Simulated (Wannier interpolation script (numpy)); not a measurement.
# Ir: spin Hall effect against filling

Iridium (Ir) (space group Fm3̄m, No. 225); a = 3.831 Å. Bands with spin–orbit coupling from PBE in Quantum ESPRESSO were turned into Wannier functions on 6 × 6 × 6 k-points and interpolated to 144 × 144 × 144 for the sum, with Fermi occupations at 300 K. σ^z_xy is the flow along x of spin along z, driven by a field along y. Values are in (ħ/e) S/cm and double in the other common unit, ħ/2e. In this cubic crystal one number holds for every such set of perpendicular axes, up to the sign.

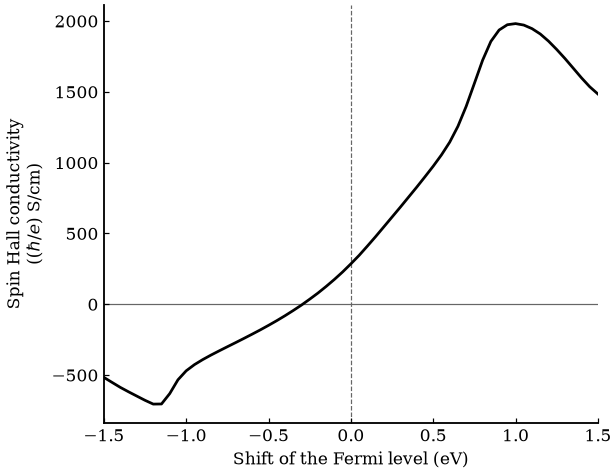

The spin Hall conductivity of the neutral crystal, at zero shift, is 286 (ħ/e) S/cm. It is sensitive to the filling: within 0.1 eV to either side it ranges from 176 to 410 (ħ/e) S/cm. The sign changes at about −0.30 eV. The curve lies farthest from zero at +1.00 eV, with 1980 (ħ/e) S/cm. Other potentials or Wannier functions can move such values by a tenth or more. Across the transition series the intrinsic value tends to be negative up to about half filling of the d shell and positive beyond. Ir, with 9 valence electrons, follows that rule. The bands are held fixed while the Fermi level moves. Impurity scattering (skew scattering, side jump) isn't included.

Values given without a source come from calculations.

Measured cost of this study's runs, whether or not they are used above (PBE, spin-orbit, Ir, 1 atom, cutoff 789.1 eV), on shared hosts:

| program | run | k-mesh | hardware | wall time |
| --- | --- | --- | --- | --- |
| Quantum ESPRESSO's pw.x | SCF | 9×9×9 | 8 MPI ranks of Intel Xeon 6975P-C (Granite Rapids) | 2.4 s |
| Quantum ESPRESSO's pw.x | states at fixed density | 6×6×6 | 8 MPI ranks of Intel Xeon 6975P-C (Granite Rapids) | 15 s |
| Wannier interpolation script | sums over meshes up to 144×144×144 | 6×6×6 | 8 threads of Intel Xeon 6975P-C (Granite Rapids) | 14 s |

Each time is that of one step. Some steps read the files of earlier runs, which need not all be listed here.
